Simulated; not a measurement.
## Single-point calculation, with input and output: Be₄AlCr

Be₄AlCr (F-43m, 6 atoms in the cell), computed with DFT PBEsol, scalar-relativistic, plane waves, PAW, spin-polarised.

The structure derives from a Materials Project entry. Figures and captions count atoms from 1; the log counts them from 0 in places.

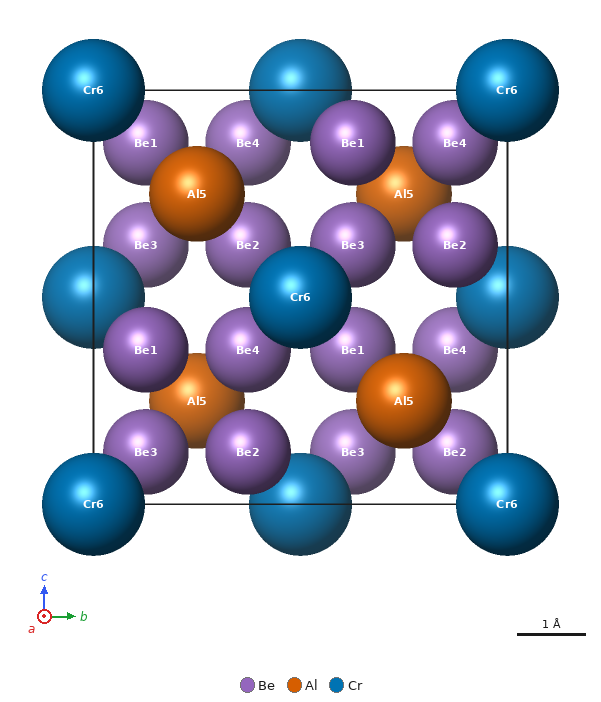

Fig. 1: The structure as given in the input (spheres-only view of the cell 4 times as large as that of the calculation, set on its symmetry axes, along the a axis; atoms are numbered from 1 in the order of the input).

### Key numbers

```json
{"quantity": "outcome", "value": "converged"}
{"quantity": "space group (tolerance 0.01 Å)", "value": "F-43m (216)"}
{"quantity": "electrons treated", "value": "25"}
{"quantity": "free energy", "value": "−4235.5937 eV"}
{"quantity": "Fermi energy", "value": "10.002 eV"}
{"quantity": "gap on the k-point mesh", "value": "none (metallic)"}
{"quantity": "net moment of the cell", "value": "3.00 μB"}
{"quantity": "integrated absolute moment", "value": "3.22 μB"}
{"quantity": "pressure", "value": "−2.58 GPa"}
{"quantity": "largest force (length of the vector)", "value": "0.007 eV/Å"}
{"quantity": "hardware", "value": "2 threads of Arm Neoverse N1, 98 GiB of memory available, shared host"}
{"quantity": "wall time", "value": "88 s (CPU time 2.9 min)"}
{"quantity": "peak memory", "value": "0.43 GiB"}
```

### The input
```yaml
crystal:
  lattice:
    - [0.0, 3.085597, 3.085597]
    - [3.085597, 0.0, 3.085597]
    - [3.085597, 3.085597, 0.0]
  atoms:
    - { symbol: Be, position: [0.37339667, 0.37339667, 0.37339667] }
    - { symbol: Be, position: [0.87981, 0.37339667, 0.37339667] }
    - { symbol: Be, position: [0.37339667, 0.37339667, 0.87981] }
    - { symbol: Be, position: [0.37339667, 0.87981, 0.37339667] }
    - { symbol: Al, position: [0.75, 0.75, 0.75], spin: 0.03 }
    - { symbol: Cr, position: [0.0, 0.0, 0.0], spin: 2.47 }
magnetization:
  spin_polarized: true
basis:
  ecutwfc: 420
  fft_grid_basis: typed
kpoints:
  mp_grid: { grid: [10, 10, 10] }
hamiltonian:
  xc: pbesol
  pseudopotentials: { kind: paw }
scf:
  occupations: { method: gaussian, width: 0.05 }
output:
  forces: true
  stress: true
  eigenvalues: true
  bader: true
  write_density: true
  volumetric_format: npy
  populations: true
```

Run as:
```bash
dft run input.yaml --threads 2 --pin off --max-ram 4096MiB --backend cpu --events-out ev --progress --plain --runs-dir out
```

### Output
```
Engine: dft, aarch64-unknown-linux-gnu
Pseudopotentials: kind: paw
Pseudopotential: Be, paw, valence charge 2, recommended cutoff 420 eV (normal), Be.paw
Pseudopotential: Al, paw, valence charge 3, recommended cutoff 420 eV (normal), Al.paw
Pseudopotential: Cr, paw, valence charge 14, recommended cutoff 420 eV (normal), Cr.paw
Functional definition: PBEsol
  exchange = pbesol_x
  correlation = pbesol_c
Crystal: 6 atoms, lattice volume = 58.755 Å³
Basis set: ecut = 420 eV, 1139 PW (Γ), exchange–correlation on 60×60×60 points (8 copies of the dense FFT grid, shifted against one another)
Bands: 20, of which v1, the nominal top of the filled ones, is band 13 counted from 1 (12 counted from 0)
Symmetry: 24 space group operations
Space group: F-43m (ITA 216), of the structure as read, at distance tolerance 3.9e-5 Å
Magnetic group: BNS 216.74 (UNI 1576), of the structure as read, at distance tolerance 3.9e-5 Å
k-points: 47 of 1000 (time reversal used)
Non-local potential: Be, projectors of the file, l = 0: 2, l = 1: 2, l = 2: 1
Non-local potential: Al, projectors of the file, l = 0: 2, l = 1: 2, l = 2: 1
Non-local potential: Cr, projectors of the file, l = 0: 3, l = 1: 2, l = 2: 3, l = 3: 1
PAW form: soft (Blöchl's): semilocal exchange-correlation on the pseudo side does not see the compensation charge
PAW frozen core: Be, regenerated for the run's functional, and the local potential with it (the file was generated under x = pbe(κ = 0.804, μ = 0.2195149727645171), c = pbe(β = 0.06672455060314922))
PAW frozen core: Al, regenerated for the run's functional, and the local potential with it (the file was generated under x = pbe(κ = 0.804, μ = 0.2195149727645171), c = pbe(β = 0.06672455060314922))
PAW frozen core: Cr, regenerated for the run's functional, and the local potential with it (the file was generated under x = pbe(κ = 0.804, μ = 0.2195149727645171), c = pbe(β = 0.06672455060314922))
PAW one-centre angular grid: Be, 110 points (default); XC on 64 Gauss nodes
PAW one-centre angular grid: Al, 110 points (default); XC on 64 Gauss nodes
PAW one-centre angular grid: Cr, 590 points (default); XC on 64 Gauss nodes
Initial density: superposition of atomic densities (chi_scale 0.1, normalization cell)
Starting moments: Σ|m| = 2.5 μB on 2 of 6 sites
Initial wavefunctions: pseudopotential atomic-orbital guess
Functional: x = pbesol(κ = 0.804, μ = 0.12345679012345678), c = pbesol(β = 0.046)
SCF iter   1: F=—  HF=-4237.297612 eV  |F-HF|=—  |Δ(HF+E_count)|=         —  Δρ=1.01e-1 (↑1.01e-1 ↓5.09e-2)  dr2=1.82e1  dr2_m=3.93e-1  M=2.393 μB ∫|m|=2.408 μB  β_m=0.30  ethr=3.10e-3  ⟨swp⟩=6.3  Hψ=10464  notcnv=0
Mixer restart at iter 1: flushing history
preconditioner: auto → Kerker (q_TF=auto, 2.366 Å⁻¹)  [metal: Δε(μ)=0.005 eV  Ē_g=7.632 eV  σ=0.050 eV  W_gap=0.06  n_scr=14 (ndim 8)  ℏωp=20.0 eV  f_vac=0.000  D(μ)=4.76/eV (n_scr^D=58)]
spin=Collinear: Kerker preconditioning applied to the charge; magnetization (m = ρ↑ − ρ↓) channel mixes plain (no charge-response kernel on spin).
SCF iter   2: F=—  HF=-4235.879862 eV  |F-HF|=—  |Δ(HF+E_count)|=    1.42e0  Δρ=3.88e-2 (↑1.84e-2 ↓3.88e-2)  dr2=3.23e0  dr2_m=1.28e-1  M=2.978 μB ∫|m|=3.034 μB  β_m=0.36  ethr=3.10e-3  ⟨swp⟩=3.0  Hψ=4696  notcnv=0  defer=193
preconditioner: auto → none  [insulator: Δε(μ)=0.063 eV  Ē_g=7.418 eV  σ=0.050 eV  W_gap=0.50  n_scr=14 (ndim 8)  ℏωp=20.0 eV  f_vac=0.000  D(μ)=0.67/eV (n_scr^D=0)  ε∞_Penn≈8.2]
SCF iter   3: F=—  HF=-4235.262509 eV  |F-HF|=—  |Δ(HF+E_count)|=   6.17e-1  Δρ=3.05e-2 (↑3.05e-2 ↓1.36e-2)  dr2=2.08e-1  dr2_m=2.12e-1  M=3.000 μB ∫|m|=3.158 μB  β_m=0.48  ethr=3.10e-3  ⟨swp⟩=2.5  Hψ=3727  notcnv=0  defer=205
SCF iter   4: F=—  HF=-4235.480612 eV  |F-HF|=—  |Δ(HF+E_count)|=   2.18e-1  Δρ=1.64e-2 (↑1.64e-2 ↓8.33e-3)  dr2=4.31e-2  dr2_m=7.63e-2  M=3.000 μB ∫|m|=3.173 μB  β_m=0.65  ethr=8.31e-4  ⟨swp⟩=2.0  Hψ=4085  notcnv=0  defer=219
SCF iter   5: F=—  HF=-4235.589838 eV  |F-HF|=—  |Δ(HF+E_count)|=   1.09e-1  Δρ=8.70e-3 (↑8.70e-3 ↓2.18e-3)  dr2=2.88e-2  dr2_m=1.48e-2  M=3.000 μB ∫|m|=3.200 μB  β_m=0.79  ethr=1.73e-4  ⟨swp⟩=2.6  Hψ=3144  notcnv=0  defer=219
SCF iter   6: F=—  HF=-4235.593732 eV  |F-HF|=—  |Δ(HF+E_count)|=   3.89e-3  Δρ=2.10e-3 (↑1.09e-3 ↓2.10e-3)  dr2=1.52e-3  dr2_m=1.27e-3  M=3.000 μB ∫|m|=3.201 μB  β_m=0.64  ethr=1.15e-4  ⟨swp⟩=2.9  Hψ=3466  notcnv=0  defer=219
SCF iter   7: F=—  HF=-4235.593673 eV  |F-HF|=—  |Δ(HF+E_count)|=   5.89e-5  Δρ=1.04e-3 (↑4.21e-4 ↓1.04e-3)  dr2=4.00e-4  dr2_m=2.53e-4  M=3.000 μB ∫|m|=3.206 μB  β_m=0.82  ethr=6.10e-6  ⟨swp⟩=1.6  Hψ=2382  notcnv=0  defer=212
SCF iter   8: F=—  HF=-4235.593713 eV  |F-HF|=—  |Δ(HF+E_count)|=   4.01e-5  Δρ=3.93e-4 (↑3.93e-4 ↓1.07e-4)  dr2=1.06e-4  dr2_m=2.96e-5  M=3.000 μB ∫|m|=3.212 μB  β_m=0.73  ethr=1.60e-6  ⟨swp⟩=2.5  Hψ=2756  notcnv=0  defer=212
SCF iter   9: F=—  HF=-4235.593726 eV  |F-HF|=—  |Δ(HF+E_count)|=   1.24e-5  Δρ=6.79e-5 (↑6.79e-5 ↓2.74e-5)  dr2=5.99e-6  dr2_m=3.38e-7  M=3.000 μB ∫|m|=3.212 μB  β_m=0.70  ethr=4.23e-7  ⟨swp⟩=2.4  Hψ=2475  notcnv=0  defer=212
SCF iter  10: F=—  HF=-4235.593724 eV  |F-HF|=—  |Δ(HF+E_count)|=   1.94e-6  Δρ=5.72e-6 (↑5.72e-6 ↓4.84e-6)  dr2=8.62e-9  dr2_m=1.32e-8  M=3.000 μB ∫|m|=3.212 μB  β_m=0.85  ethr=2.39e-8  ⟨swp⟩=2.2  Hψ=2484  notcnv=0  defer=212
SCF iter  11: F=—  HF=-4235.593724 eV  |F-HF|=—  |Δ(HF+E_count)|=   4.11e-8  Δρ=3.81e-6 (↑3.13e-6 ↓3.81e-6)  dr2=3.62e-8  dr2_m=6.55e-10  M=3.000 μB ∫|m|=3.212 μB  β_m=0.85  ethr=3.45e-11  ⟨swp⟩=2.0  Hψ=3008  notcnv=0  defer=212
SCF iter  12: F=-4235.593724 eV  HF=-4235.593724 eV  |F-HF|=2.00e-9  |Δ(HF+E_count)|=   3.25e-9  Δρ=1.40e-6 (↑1.40e-6 ↓3.87e-7)  dr2=2.16e-9  dr2_m=1.45e-10  M=3.000 μB ∫|m|=3.212 μB  ethr=3.45e-11  ⟨swp⟩=6.4  Hψ=8281  notcnv=0
SCF 1 converged in 12 iterations: F = -4235.593724 eV  dr2 = 2.16e-9
  greatest PAW one-centre occupation: 1.000 electrons in one spin orbital (limit 2), on the Cr atom at site 5 (counted from 0), in its partial waves of l = 0
```

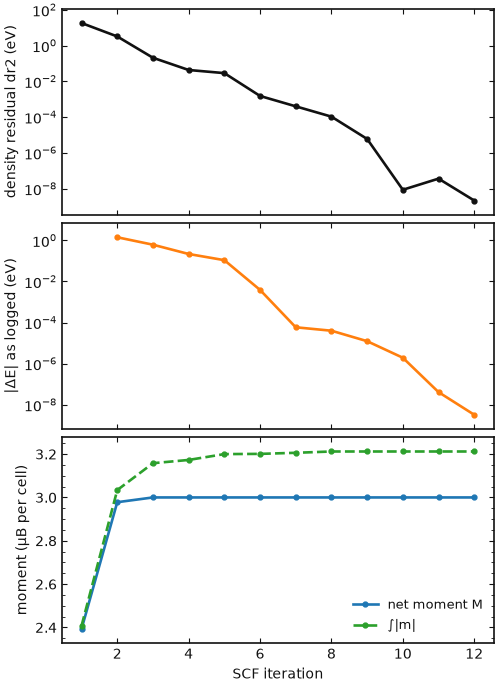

Fig. 2: Convergence of the self-consistent field: density residual dr2, size of the energy change and magnetic moment against the SCF iteration. The residual comes down, with one marked jump up, by a factor of about 4, at step 11. The net moment goes from 2.4 to 3.0 μB per cell.

```
SCF converged after 12 iterations
Magnetization: 3.0000 μB (14.0000 up, 11.0000 down)
Absolute magnetization: 3.2156 μB (∫|ρ↑−ρ↓|, with the PAW one-centre terms)
Spin contamination: 0.0966 ħ² per cell (⟨S²⟩ above its minimum at these occupations)
Per-site moments (μB) at R_I (Å): [(0.007479690370956741, 0.8884675629541933), (0.007479690370956782, 0.8884675629541933), (0.007479690370956688, 0.8884675629541933), (0.007479690370956898, 0.8884675629541933), (0.03435896343164246, 1.0566108161248853), (2.4405725357379757, 1.0541496498620695)]
Free energy (F): -4235.593724 eV
Harris-Foulkes:  -4235.593724 eV  (|F-HF|=2.00e-9)
Internal energy: -4235.592993 eV  (E = F + TS)
E sigma→0 (E₀):  -4235.593358 eV
Entropy (-TS):   -0.000731 eV (-0.122 meV/atom)
Fermi energy:    10.002461 eV
--- Per-component energies (eV) ---
  E_band       = -208.750515
  E_kinetic    = 451.617380
  E_local      = -2031.240342  (includes V_loc(G=0)·N_el)
  E_nonlocal   = 110.047375
  E_hartree    = 901.135572
  E_xc         = -257.454900
  E_vxc        = -291.135621  (∫ρ·V_xc dr)
  E_paw        = -1852.714652  (= ΣΔE_a)
  E_vpaw       = -250.308021  (= ΣTr[D̂ρ^β])
  E_aug_tail   = 0.000347  (compensation charges beyond the density's cutoff)
  E_ewald      = -1557.201037
  E_core_change = 0.217264  (= ΣΔE_core)
  E_smearing   = -0.000731  (= −TS)
  E_closure    = -0.000000  (closes the sum)
  Σ components = -4235.593724   (vs F -4235.593724, Δ=0.00e0)
--- Forces (eV/Å), atoms counted from 1 ---
  atom   1  Be    -0.00393224    -0.00393224    -0.00393224
  atom   2  Be    -0.00393224     0.00393224     0.00393224
  atom   3  Be     0.00393224     0.00393224    -0.00393224
  atom   4  Be     0.00393224    -0.00393224     0.00393224
  atom   5  Al     0.00000000     0.00000000     0.00000000
  atom   6  Cr    -0.00000000     0.00000000    -0.00000000
  max |Σ_I F_I| component: 4.63e-17 eV/Å
--- Stress (GPa, compression-positive) ---
       -2.577226       0.000000      -0.000000
       -0.000000      -2.577226       0.000000
       -0.000000       0.000000      -2.577226
  P = ⅓ Tr σ = -2.5772 GPa (-25.772 kbar)
--- Band table (eV; the first three rows and the last of 94) ---
  k-point 0 ↑: bands = ["-62.1285", "-33.6116", "-33.6116", "-33.6116", "-0.6111", "6.3519", "6.3519", "6.3519", "6.6551", "7.5653", "7.5653", "9.6676", "9.6676", "9.6676", "11.9603", "13.0171", "13.0171", "13.0171", "13.9099", "13.9099"]
  k-point 1 ↑: bands = ["-62.1285", "-33.6118", "-33.6116", "-33.6116", "-0.5092", "5.9054", "6.3697", "6.3697", "6.7524", "7.5551", "7.5551", "9.4541", "9.6653", "9.6653", "12.1110", "12.7446", "12.7446", "13.4035", "13.9371", "13.9371"]
  k-point 2 ↑: bands = ["-62.1285", "-33.6123", "-33.6117", "-33.6117", "-0.2058", "5.0214", "6.4078", "6.4078", "6.7305", "7.5654", "7.5654", "9.1331", "9.5800", "9.5800", "12.1904", "12.3165", "12.3165", "14.1425", "14.1425", "14.4682"]
  k-point 46 ↓: bands = ["-59.6300", "-31.1457", "-31.1451", "-31.1446", "3.0817", "3.3364", "3.8316", "4.6303", "7.9023", "9.0335", "9.6202", "9.9155", "10.7026", "11.3148", "12.1983", "14.0624", "14.1929", "15.6594", "17.1057", "17.9242"]
--- Löwdin populations: 6 sites ---
  site symbol       q [e]    m [muB]
     0     Be      0.9405     0.0049
     1     Be      0.9405     0.0049
     2     Be      0.9405     0.0049
     3     Be      0.9405     0.0049
     4     Al      4.4625     0.0138
     5     Cr     14.4246     2.8210
  spilling = 0.094031 (of n_electrons = 25.000000)
--- Bader charges: 6 sites ---
  site symbol  charge [e]  shift [e] shared [e]    m [muB]
     0     Be      0.1514     0.0010    -0.1370     0.0169
     1     Be      0.1514     0.0010    -0.1370     0.0169
     2     Be      0.1514     0.0010    -0.1370     0.0169
     3     Be      0.1514     0.0010    -0.1370     0.0169
     4     Al      1.0021     0.0054     0.9758     0.0583
     5     Cr     -0.4207     0.0013    -0.4278     2.8255
  maxima off the nuclei: 1, with 1.1869 electrons
  on the straight line to a nucleus their density falls by 1.1e-2 of itself; PAW files or a low cutoff
  can make one that falls by little (a run on other files and one at a higher cutoff tell): if they did, read the shared
  charge, to which what the maxima have on the atom's side is counted
  estimated error of the sums over rays = 9.7e-4 e
```

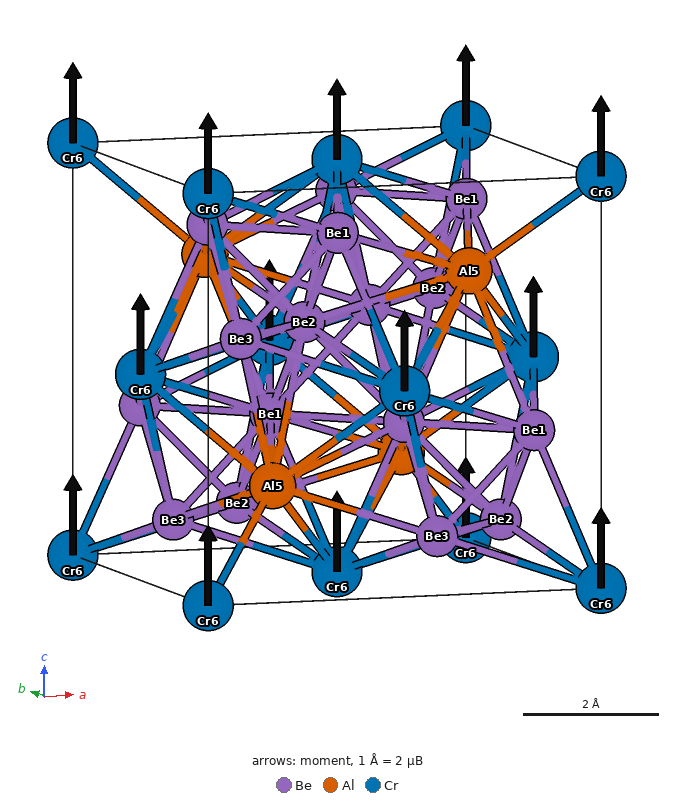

Fig. 3: Magnetic moments of the sites as black arrows (ball-and-stick view of the cell 4 times as large as that of the calculation, set on its symmetry axes, seen slightly off an axis; atoms are numbered from 1 in the order of the input); small moments hardly show. The run is collinear, so the axis drawn is arbitrary. Site moments: Cr6 (2.44 μB). They are counted near the atoms and needn't add up to the moment of the cell.

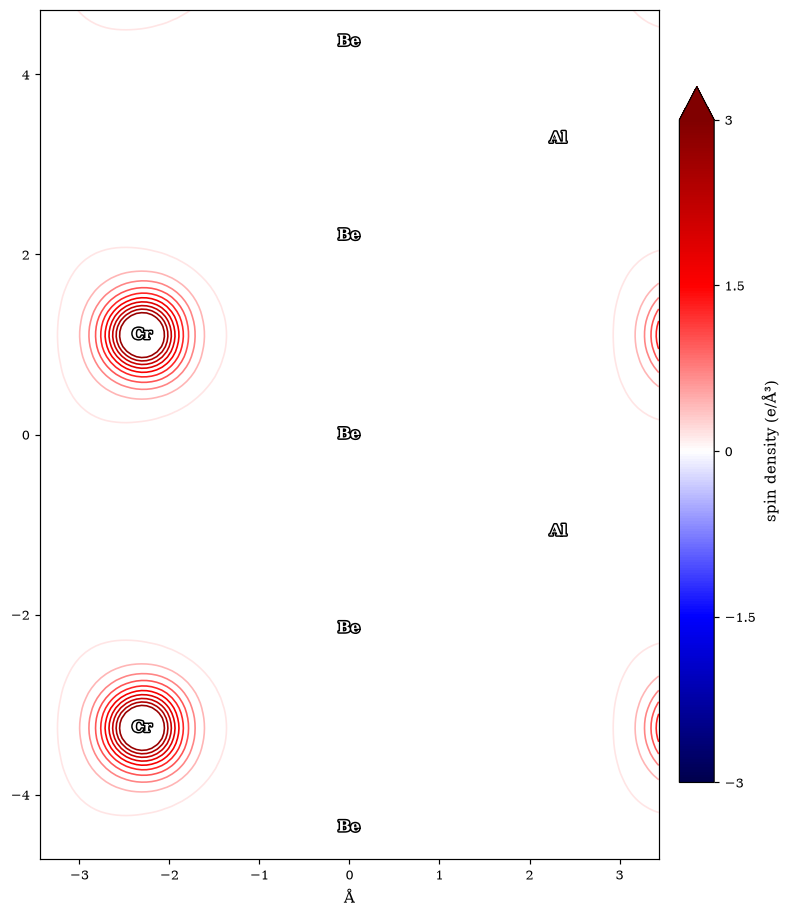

Fig. 4: Magnetisation density (up minus down) on the (101) plane of the conventional cell. Atoms in the plane: Be, Al and Cr. The cell of the calculation (6 atoms) carries 3.0 μB net. Core electrons are frozen (PAW), so the fields are smoothed inside the atomic spheres.

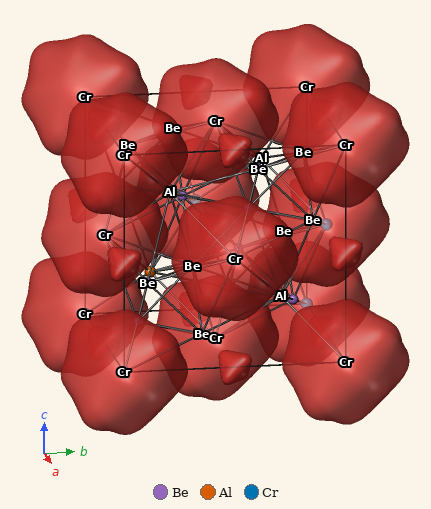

Fig. 5: Isosurfaces of the spin density at +0.02 (red) and −0.02 e/Å³ (blue), seen slightly off an axis. Sticks mark near contacts. The outline is the cell set on symmetry axes. The cell of the calculation (6 atoms) carries 3.0 μB net. Only one sign reaches the isovalue.
